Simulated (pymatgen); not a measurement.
# Ga: X-ray powder diffraction

Ga is orthorhombic, space group Cmce (No. 64). The X-ray powder pattern was calculated from the crystal structure from 5° to 65° for Cu Kα₁ radiation (1.5406 Å) (kinematic theory, neutral, spherical atoms, the atoms at rest). Lines under 0.5 % of the strongest are left out.

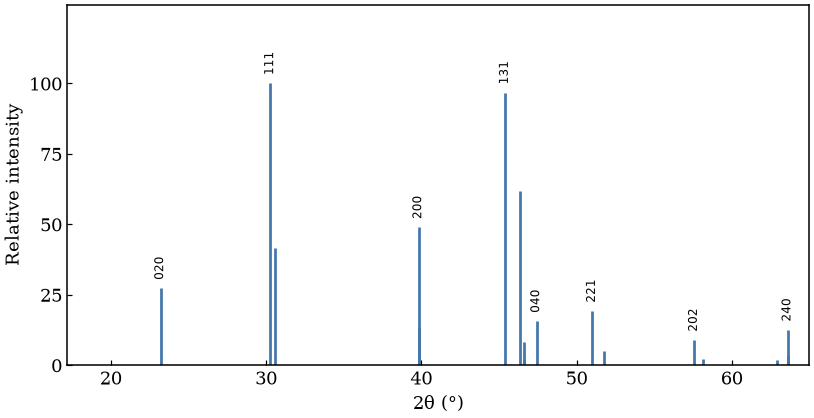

## Questions

1. Which spacing of lattice planes gives the strongest line?
2. Where would the line at 46.38° stand with Mo Kα radiation (0.71073 Å)?

## Answers

1. d = λ / (2 sin θ) = 1.5406 / (2 × sin 15.130°) = 2.951 Å; the planes are (111).
2. The spacing stays at 1.956 Å, so sin θ = 0.71073 / (2 × 1.956) = 0.1817 and 2θ = 20.9°.

Measured cost: 3 s on 1 thread of AMD EPYC 7R43 (Zen 3), shared host (pymatgen, X-ray powder pattern, Ga).
